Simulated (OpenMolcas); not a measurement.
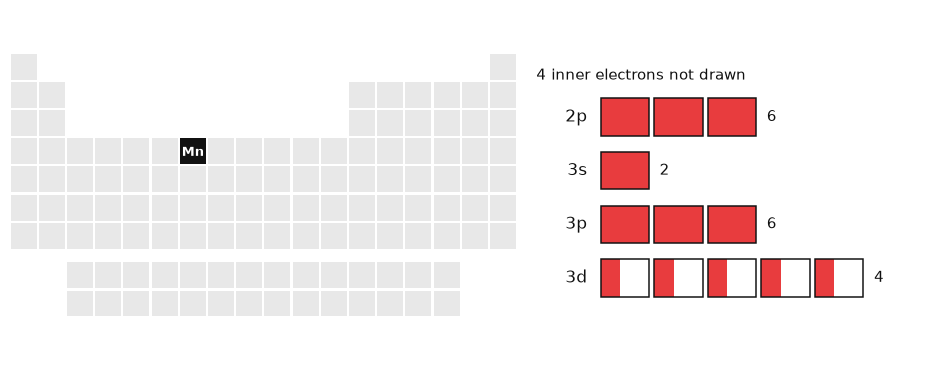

Left, the place of manganese in the periodic table; right, the outer shells of the leading configuration of the lowest level: a box for each of the 2l + 1 orbitals, shaded by the share of the shell that is filled, with the electron count at the right.

## Multiconfigurational calculation for Mn³⁺ (part 1 of 2)

System: Mn³⁺, among 6 point charges of −1 e at 1.84 Å, octahedron (Oh), whose field is part of the energies.
Method: state-averaged CASSCF, active space 4 electrons in the shell 3d, basis ANO-RCC-VDZP, DKH2 scalar Hamiltonian, spin-orbit coupling by RASSI with atomic mean-field integrals (OpenMolcas).

**Input**
```
&GATEWAY
Coord
1

Mn 0.0 0.0 0.0
Basis=ANO-RCC-VDZP
Group=XYZ
NoMove
AngMom=0.0 0.0 0.0
AMFI
XField
3 Angstrom 0
1.840000 0.000000 0.000000 -1.000000
0.000000 1.840000 0.000000 -1.000000
0.000000 0.000000 1.840000 -1.000000
&SEWARD
&RASSCF
FileOrb=start.orb
Symmetry=1
Spin=5
nActEl=4 0 0
Inactive=3 6
Ras2=5 0
CIRoot=5 5 1
SDav=5
CIMx=300
Iter=120 100
PrWF=0.3
OrbListing=Nothing
MaxOrb=0
>>> COPY $Project.JobIph JOB001
&RASSCF
FileOrb=start.orb
Symmetry=1
Spin=3
nActEl=4 0 0
Inactive=3 6
Ras2=5 0
CIRoot=45 45 1
SDav=45
CIMx=300
Iter=120 100
PrWF=0.3
OrbListing=Nothing
MaxOrb=0
>>> COPY $Project.JobIph JOB002
&RASSCF
FileOrb=start.orb
Symmetry=1
Spin=1
nActEl=4 0 0
Inactive=3 6
Ras2=5 0
CIRoot=50 50 1
SDav=50
CIMx=300
Iter=120 100
PrWF=0.3
OrbListing=Nothing
MaxOrb=0
>>> COPY $Project.JobIph JOB003
&RASSI
NrOfJobIphs=3 5 45 50
1 2 3 4 5
1 2 3 4 5 6 7 8 9 10 11 12 13 14 15 16 17 18 19 20 21 22 23 24 25 26 27
28 29 30 31 32 33 34 35 36 37 38 39 40 41 42 43 44 45
1 2 3 4 5 6 7 8 9 10 11 12 13 14 15 16 17 18 19 20 21 22 23 24 25 26 27
28 29 30 31 32 33 34 35 36 37 38 39 40 41 42 43 44 45 46 47 48 49 50
IphNames
JOB001
JOB002
JOB003
EJob
SpinOrbit
DIPRint=1.0
SOCoupling=1000.0
Subsets=2
Property=9
'ANGMOM' 1 'ANGMOM' 2 'ANGMOM' 3 'MLTPL  1' 1 'MLTPL  1' 2 'MLTPL  1' 3
'AMFI' 1 'AMFI' 2 'AMFI' 3
SOProperty=3
'ANGMOM' 1 'ANGMOM' 2 'ANGMOM' 3
```

The file start.orb holds starting orbitals from an earlier step. A driver script formed the levels outside the program, from RASSI's spin-orbit matrix and the active-space energies, averaged over the components of each term or state.

Hardware: 1 thread of Arm Neoverse V2, 24 GiB of memory available, shared host.

Launched with:
```bash
OMP_NUM_THREADS=1 MOLCAS_MEM=1689 MOLCAS_PROJECT=a pymolcas a.inp > a.log  # once for each step of the input, in one work folder
```

**Log (extracts)**
```
--- SEWARD ---
Basis set label: MN.ANO-RCC...5S4P2D1F.

      Electronic valence basis set:
      ------------------
      Associated Effective Charge  25.000000 au
      Associated Actual Charge     25.000000 au
      Nuclear Model: Point charge

      Shell  nPrim  nBasis  Cartesian Spherical Contaminant
         s      21       5        X
         p      15       4        X
         d      10       2                 X
         f       6       1                 X
                  Relativistic Douglas-Kroll-Hess integrals:
                    - DKH order of Hamiltonian: 2
                    - DKH order of Properties : 0
                  Atomic mean-field integrals
--- RASSCF ---
Wave function specifications:
      -----------------------------

      Number of closed shell electrons          18
      Number of electrons in active shells       4
      Max number of holes in RAS1 space          0
      Max nr of electrons in RAS3 space          0
      Number of inactive orbitals                9
      Number of active orbitals                  5
      Number of secondary orbitals              20
      Spin quantum number                      2.0
      State symmetry                             1
Orbital specifications:
      -----------------------

      Symmetry species                           1   2
                                                ag  au
      Frozen orbitals                            0   0
      Inactive orbitals                          3   6
      Active orbitals                            5   0
      RAS1 orbitals                              0   0
      RAS2 orbitals                              5   0
      RAS3 orbitals                              0   0
      Secondary orbitals                         7  13
      Deleted orbitals                           0   0
      Number of basis functions                 15  19
      Number of CSFs                             5
      Number of root(s) required                 5
      Iter CI   SX   CI       RASSCF       Energy    max ROT     max BLB   max BLB  Level Ln srch  Step   QN
          iter iter root      energy       change     param      element    value   shift minimum  type update
 Nr of preliminary CI iterations:   1
      Total energies have been shifted. Add                -1000.00 au
        1   1    5    0  -160.40397199    0.00E+00  -1.82E-01*   5  11 2 -3.32E-01*  0.00   0.00    SX    NO
        2   1    5    0  -160.55383883   -1.50E-01* -6.13E-02    6  12 2  2.31E-01*  0.26   0.00    SX    NO
        3   1    5    0  -160.57668673   -2.28E-02*  3.04E-02    6  12 2 -7.40E-02*  0.12   0.00    SX    NO
        4   1    5    0  -160.58015353   -3.47E-03*  1.48E-02    6  12 2  4.01E-02*  0.18   0.00    SX    NO
        5   1    5    0  -160.58106408   -9.11E-04* -4.74E-03    6  12 2 -1.89E-02*  0.15   0.68    QN   YES
        6   1    4    0  -160.58133356   -2.69E-04* -5.60E-05    6  12 2 -2.31E-04*  0.16   1.01    QN   YES
        7   1    3    0  -160.58133359   -3.86E-08* -9.31E-07    4   7 2 -4.09E-06   0.16   1.01    QN   YES
        8   1    2    0  -160.58133359   -1.25E-11   1.29E-07    4   7 2 -7.01E-07   0.16   1.24    QN   YES
      Convergence after  8 iterations
        9   1    2    0  -160.58133359   -1.82E-12   1.29E-07    6  12 2 -1.58E-08   0.16   1.24    QN   YES
      Natural orbitals and occupation numbers for root  1
      sym 1:   1.000000   1.000000   1.000000   1.000000  -0.000000
      Natural orbitals and occupation numbers for root  2
      sym 1:   1.000000   1.000000  -0.000000   1.000000   1.000000
      Natural orbitals and occupation numbers for root  3
      sym 1:   1.000000   1.000000   1.000000   0.000000   1.000000
::    RASSCF root number  1 Total energy:  -1160.58864282
::    RASSCF root number  2 Total energy:  -1160.58864282
::    RASSCF root number  3 Total energy:  -1160.57646078
::    RASSCF root number  4 Total energy:  -1160.57646078
::    RASSCF root number  5 Total energy:  -1160.57646078
--- RASSCF ---
Wave function specifications:
      -----------------------------

      Number of closed shell electrons          18
      Number of electrons in active shells       4
      Max number of holes in RAS1 space          0
      Max nr of electrons in RAS3 space          0
      Number of inactive orbitals                9
      Number of active orbitals                  5
      Number of secondary orbitals              20
      Spin quantum number                      1.0
      State symmetry                             1
Orbital specifications:
      -----------------------

      Symmetry species                           1   2
                                                ag  au
      Frozen orbitals                            0   0
      Inactive orbitals                          3   6
      Active orbitals                            5   0
      RAS1 orbitals                              0   0
      RAS2 orbitals                              5   0
      RAS3 orbitals                              0   0
      Secondary orbitals                         7  13
      Deleted orbitals                           0   0
      Number of basis functions                 15  19
      Number of CSFs                            45
      Number of root(s) required                45
      Iter CI   SX   CI       RASSCF       Energy    max ROT     max BLB   max BLB  Level Ln srch  Step   QN
          iter iter root      energy       change     param      element    value   shift minimum  type update
 Nr of preliminary CI iterations:   1
      Total energies have been shifted. Add                -1000.00 au
        1   1    3    0  -160.41730853    0.00E+00   1.68E-02    6  13 1 -1.81E-02*  0.16   0.00    SX    NO
        2   1    5    0  -160.41838827   -1.08E-03* -4.66E-03    6  10 2 -1.93E-02*  0.13   0.00    SX    NO
        3   1    4    0  -160.41852445   -1.36E-04* -3.03E-03    6  10 2  6.64E-03*  0.14   0.00    SX    NO
        4   1    4    0  -160.41855605   -3.16E-05* -1.41E-03    6  10 2 -3.88E-03*  0.14   0.00    SX    NO
        5   1    4    0  -160.41856392   -7.88E-06* -4.89E-04    6  10 2  1.87E-03*  0.14   0.66    QN   YES
        6   1    3    0  -160.41856665   -2.72E-06* -4.20E-06    6   7 2  6.05E-06   0.14   1.00    QN   YES
        7   1    2    0  -160.41856665   -1.53E-10  -5.53E-07    6  10 2 -1.83E-06   0.14   1.16    QN   YES
      Convergence after  7 iterations
        8   1    2    0  -160.41856665   -5.68E-12  -5.53E-07    3   9 1  4.89E-08   0.14   1.16    QN   YES
      Natural orbitals and occupation numbers for root  1
      sym 1:   1.010979   1.597218   0.155670   0.978594   0.257539
      Natural orbitals and occupation numbers for root  2
      sym 1:   0.993196   0.996220   0.197111   1.603412   0.210061
      Natural orbitals and occupation numbers for root  3
      sym 1:   1.595571   0.987959   0.259475   1.002497   0.154499
::    RASSCF root number  1 Total energy:  -1160.48694007
::    RASSCF root number  2 Total energy:  -1160.48694007
::    RASSCF root number  3 Total energy:  -1160.48694007
::    RASSCF root number  4 Total energy:  -1160.48068742
::    RASSCF root number  5 Total energy:  -1160.48068742
::    RASSCF root number  6 Total energy:  -1160.47495331
::    RASSCF root number  7 Total energy:  -1160.47495331
::    RASSCF root number  8 Total energy:  -1160.47495331
::    RASSCF root number  9 Total energy:  -1160.47491483
::    RASSCF root number 10 Total energy:  -1160.47491483
::    RASSCF root number 11 Total energy:  -1160.47491483
::    RASSCF root number 12 Total energy:  -1160.46511624
::    RASSCF root number 13 Total energy:  -1160.46407245
::    RASSCF root number 14 Total energy:  -1160.46407245
::    RASSCF root number 15 Total energy:  -1160.46407245
::    RASSCF root number 16 Total energy:  -1160.45886526
::    RASSCF root number 17 Total energy:  -1160.45886526
::    RASSCF root number 18 Total energy:  -1160.45886526
::    RASSCF root number 19 Total energy:  -1160.45552617
::    RASSCF root number 20 Total energy:  -1160.44866554
::    RASSCF root number 21 Total energy:  -1160.44866554
::    RASSCF root number 22 Total energy:  -1160.44832399
::    RASSCF root number 23 Total energy:  -1160.44832399
::    RASSCF root number 24 Total energy:  -1160.44832399
::    RASSCF root number 25 Total energy:  -1160.44679389
::    RASSCF root number 26 Total energy:  -1160.44679389
::    RASSCF root number 27 Total energy:  -1160.44679389
::    RASSCF root number 28 Total energy:  -1160.43829274
::    RASSCF root number 29 Total energy:  -1160.43829274
::    RASSCF root number 30 Total energy:  -1160.43829274
--- RASSCF ---
Wave function specifications:
      -----------------------------

      Number of closed shell electrons          18
      Number of electrons in active shells       4
      Max number of holes in RAS1 space          0
      Max nr of electrons in RAS3 space          0
      Number of inactive orbitals                9
      Number of active orbitals                  5
      Number of secondary orbitals              20
      Spin quantum number                      0.0
      State symmetry                             1
Orbital specifications:
      -----------------------

      Symmetry species                           1   2
                                                ag  au
      Frozen orbitals                            0   0
      Inactive orbitals                          3   6
      Active orbitals                            5   0
      RAS1 orbitals                              0   0
      RAS2 orbitals                              5   0
      RAS3 orbitals                              0   0
      Secondary orbitals                         7  13
      Deleted orbitals                           0   0
      Number of basis functions                 15  19
      Number of CSFs                            50
      Number of root(s) required                50
      Iter CI   SX   CI       RASSCF       Energy    max ROT     max BLB   max BLB  Level Ln srch  Step   QN
          iter iter root      energy       change     param      element    value   shift minimum  type update
 Nr of preliminary CI iterations:   1
      Total energies have been shifted. Add                -1000.00 au
        1   1    3    0  -160.33781425    0.00E+00  -8.28E-03    4  11 1 -8.79E-03*  0.14   0.00    SX    NO
        2   1    4    0  -160.33808334   -2.69E-04* -2.42E-03    4  12 2 -9.56E-03*  0.13   0.00    SX    NO
        3   1    4    0  -160.33811919   -3.59E-05*  1.57E-03    4  12 2  3.40E-03*  0.13   0.00    SX    NO
        4   1    4    0  -160.33812783   -8.64E-06* -7.52E-04    4  12 2 -2.00E-03*  0.13   0.00    SX    NO
        5   1    4    0  -160.33813008   -2.25E-06*  2.62E-04    4  12 2  9.92E-04*  0.13   0.66    QN   YES
        6   1    3    0  -160.33813090   -8.18E-07*  1.65E-06    4   9 2  3.18E-06   0.13   1.00    QN   YES
        7   1    2    0  -160.33813090   -3.30E-11  -2.46E-07    4  12 2 -8.39E-07   0.13   1.14    QN   YES
      Convergence after  7 iterations
        8   1    2    0  -160.33813090   -2.27E-13  -2.46E-07    4  12 2  2.10E-08   0.13   1.14    QN   YES
      Natural orbitals and occupation numbers for root  1
      sym 1:   0.196852   1.606088   0.154935   1.367434   0.674692
      Natural orbitals and occupation numbers for root  2
      sym 1:   0.843562   1.671269   0.136093   0.212771   1.136304
      Natural orbitals and occupation numbers for root  3
      sym 1:   0.115057   0.860944   0.267597   1.632314   1.124087
::    RASSCF root number  1 Total energy:  -1160.43421586
::    RASSCF root number  2 Total energy:  -1160.43421586
::    RASSCF root number  3 Total energy:  -1160.43421586
::    RASSCF root number  4 Total energy:  -1160.43410172
::    RASSCF root number  5 Total energy:  -1160.43410172
::    RASSCF root number  6 Total energy:  -1160.42777481
::    RASSCF root number  7 Total energy:  -1160.42464984
::    RASSCF root number  8 Total energy:  -1160.42464984
::    RASSCF root number  9 Total energy:  -1160.42464984
::    RASSCF root number 10 Total energy:  -1160.42388130
::    RASSCF root number 11 Total energy:  -1160.42238243
::    RASSCF root number 12 Total energy:  -1160.42238243
::    RASSCF root number 13 Total energy:  -1160.42238243
::    RASSCF root number 14 Total energy:  -1160.41511012
::    RASSCF root number 15 Total energy:  -1160.41511012
::    RASSCF root number 16 Total energy:  -1160.41511012
::    RASSCF root number 17 Total energy:  -1160.41022785
::    RASSCF root number 18 Total energy:  -1160.41022785
::    RASSCF root number 19 Total energy:  -1160.40033320
::    RASSCF root number 20 Total energy:  -1160.40033320
::    RASSCF root number 21 Total energy:  -1160.40033320
::    RASSCF root number 22 Total energy:  -1160.39901540
::    RASSCF root number 23 Total energy:  -1160.38120495
::    RASSCF root number 24 Total energy:  -1160.38120495
::    RASSCF root number 25 Total energy:  -1160.37757092
::    RASSCF root number 26 Total energy:  -1160.36623570
::    RASSCF root number 27 Total energy:  -1160.36623570
::    RASSCF root number 28 Total energy:  -1160.36623570
::    RASSCF root number 29 Total energy:  -1160.34045313
::    RASSCF root number 30 Total energy:  -1160.34045313
```

(Continued in part 2.) Outcome of the run: converged.

Timing: the OpenMolcas run behind this took 19 s on one thread of Arm Neoverse V2. The machine was shared, so the time is rough.
